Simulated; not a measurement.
# Structure of GeS

GeS in the orthorhombic space group Cmcm; a = 3.781 Å, b = 10.417 Å and c = 3.762 Å. This is the relaxed structure, by LDA.

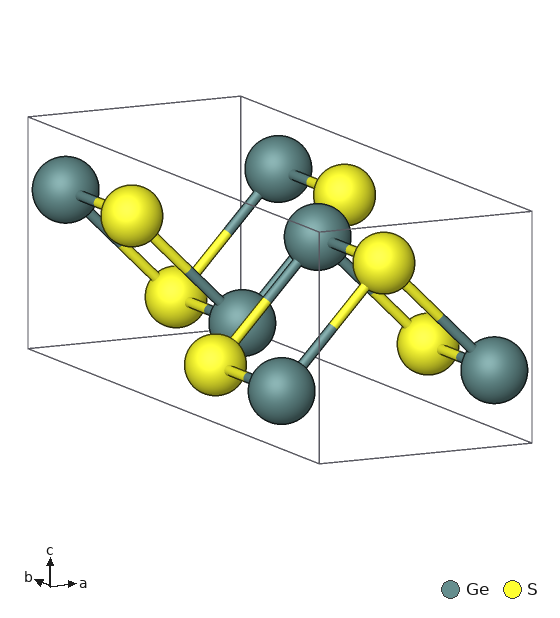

An atom on a face belongs half to this cell, one on an edge a quarter and one at a corner an eighth, since the neighbouring cells share it. That gives:

| element | place | drawn | share of each | atoms |
| --- | --- | --- | --- | --- |
| Ge | on a face | 4 | 1/2 | 2 |
| Ge | inside | 2 | 1 | 2 |
| S | on a face | 4 | 1/2 | 2 |
| S | inside | 2 | 1 | 2 |

So the cell holds 4 Ge and 4 S, which is four formula units of GeS.

Its volume is 148.16 Å³ and the atoms in it weigh 418.76 u, so the density is 418.76 × 1.6605 / 148.16 = 4.69 g/cm³.

The structure is taken as given: this run doesn't tell whether it is the form that the compound takes at room conditions.

Measured cost: 6 s on 2 threads of AMD EPYC 9R45 (Zen 5), shared host (cell relaxation, LDA, GeS, 4 atoms, k-mesh 10×10×10, cutoff 420 eV).
